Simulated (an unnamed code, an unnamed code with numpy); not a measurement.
# Band extrema and thermoelectric coefficients of BaTiO3 (Barioperovskite), part 4 of 4

Wanted: the gap, valleys, effective masses and constant-relaxation-time transport of BaTiO3 (Barioperovskite).

unnamed code; DFT PBEsol, scalar-relativistic, plane waves, PAW; PAW set soft_1.

So far, gap on the ground-state mesh (eV): step 2 (a first look on a coarse mesh) 1.86; step 3 (relaxing cell and atoms, k-mesh 6×6×6, smearing width 0.02 eV) 2.15; step 6 (k-mesh 6×6×6, smearing width 0.01 eV, other band count) 2.15.

## (7) Boltzmann transport at constant relaxation time (continued)

Mean of the diagonal. The Seebeck coefficient by p-type doping:

```
p-type doping (cm^-3)  300 K (μV/K)  600 K (μV/K)  900 K (μV/K)
               1.0e17           912           995          1043
               1.0e18           713           797           844
               3.0e18           619           702           750
               1.0e19           515           598           646
               3.0e19           421           504           552
               1.0e20           319           400           448
               3.0e20           229           307           354
               1.0e21           136           208           253
```

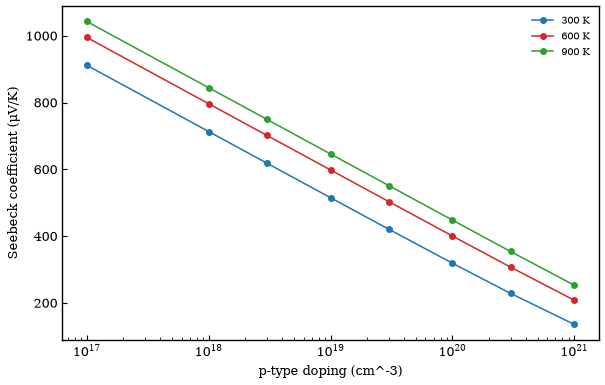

Seebeck coefficient, plotted against p-type doping.

The density of states has structure finer than the step of the table below, so its rows give means over 0.25 eV, whole bins alone (the curve runs from -1.5 to 3.64 eV). Peaks (eV: height): -0.920: 8.19, -0.600: 6.73.

Table of density of states by energy, zero at the valence-band maximum; means over each step:

```
energy (eV)  density of states (states/eV/cell)
      -1.25                                3.34
      -1.00                                6.59
      -0.75                                5.87
      -0.50                                5.25
      -0.25                                2.55
       0.00                               0.613
       0.25                                   0
       0.50                                   0
       0.75                                   0
       1.00                                   0
       1.25                                   0
       1.50                                   0
       1.75                                   0
       2.00                                   0
       2.25                               0.280
       2.50                                1.42
       2.75                                1.71
       3.00                                2.04
       3.25                                2.52
       3.50                                3.37
```

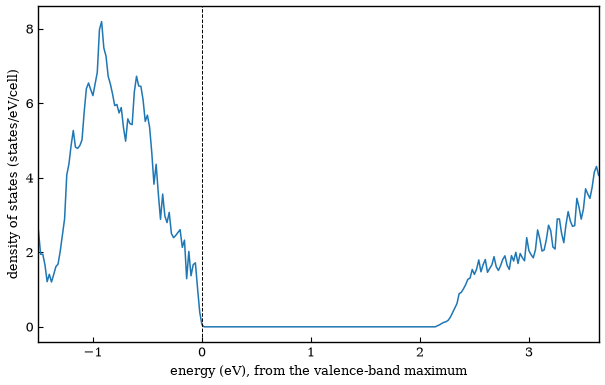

Density of states against energy.

Settings: bands on 8×8×8 points, 662 star functions (5 a point), sums on 48×48×48; no shift of the gap.

The thermal density-of-states mass of electrons, 0.91 mₑ, differs from 0.74 mₑ from the curvature and the valley count: higher valleys or non-parabolic bands add states within kT.

## (8) Summary of results

* gap: 2.150 eV, indirect
* valence-band maximum: T
* conduction-band minimum: Γ
* electron masses (mₑ): 0.465, 0.768, 1.14
* hole masses along [100], from the top branch down (mₑ): 0.847, 0.847
* hole masses along [001], from the top branch down (mₑ): 2.49, 1.11
* Seebeck coefficient at 300 K, n-type 1e19 cm⁻³ (x, y, z): -293, -325, -291 µV/K
* Seebeck coefficient at 300 K, p-type 1e19 cm⁻³ (x, y, z): 503, 519, 523 µV/K

**Reading.** BaTiO3 (Barioperovskite) has an indirect gap of 2.15 eV at this level, from T to Γ, with conductivity masses of 0.69 mₑ (from the curvature) for electrons and 1.8 mₑ (thermal average) for holes. The conduction valley is anisotropic: its heaviest mass is 2.5 times its lightest. At 1e20 cm⁻³ and 300 K the power factor over τ is larger for holes, by a factor of 2.5; equal relaxation times are assumed, which favours heavy bands. Between 1e17 and 1e18 cm⁻³ the Seebeck coefficient of holes falls by 198 µV/K, the (k/e) ln 10 = 198 µV/K a decade of a non-degenerate gas. At 300 K and 1e18 cm⁻³ the electrons give a Lorenz number of 2.24e-8 V²/K², against 1.86e-8 for one parabolic band: non-parabolic or further bands raise it, and so does an edge that the interpolation resolves poorly, so the value is rough. Semilocal functionals usually give gaps that are too small, and light masses that are too light along with them. Spin–orbit coupling is left out, which can shift and split bands of the heavier elements. A zone-centre mode is imaginary: this structure is unstable and would distort. The PAW files were made for PBE, whichever functional acts on the valence electrons.

Wall times in the study that this comes from, which may hold more runs than are used here (unnamed code, PBEsol, BaTiO3, 5 atoms, cutoff 600 eV), all on 8 threads of Arm Neoverse V2, shared host:

| run | k-mesh | dense mesh | runs | wall time |
| --- | --- | --- | --- | --- |
| SCF | 4×4×4 | – | 1 | 0.95 s |
| cell relaxation | 6×6×6 | – | 2 | 7.5 to 18 s each |
| SCF, dense-mesh levels and bands, from a saved state | 6×6×6 | 8×8×8 | 1 | 6.5 s |
| SCF and states at listed k-points, from a saved state | 6×6×6 | – | 1 | 7 s |

Each time is that of one step. Some steps read the files of earlier runs, which need not all be listed here.

[Launcher and loader lines and one remark on files are left out of these logs.]

[Logs are printed without paths, hosts, clocks, repeated set-up lines and the standing remarks that a program may print on its own settings, such as how far it seeks lower states.]

[Hosts, paths, dates, database ids (printed as entryN), source tags and the programs' standing remarks are cut or masked in the printed files.]
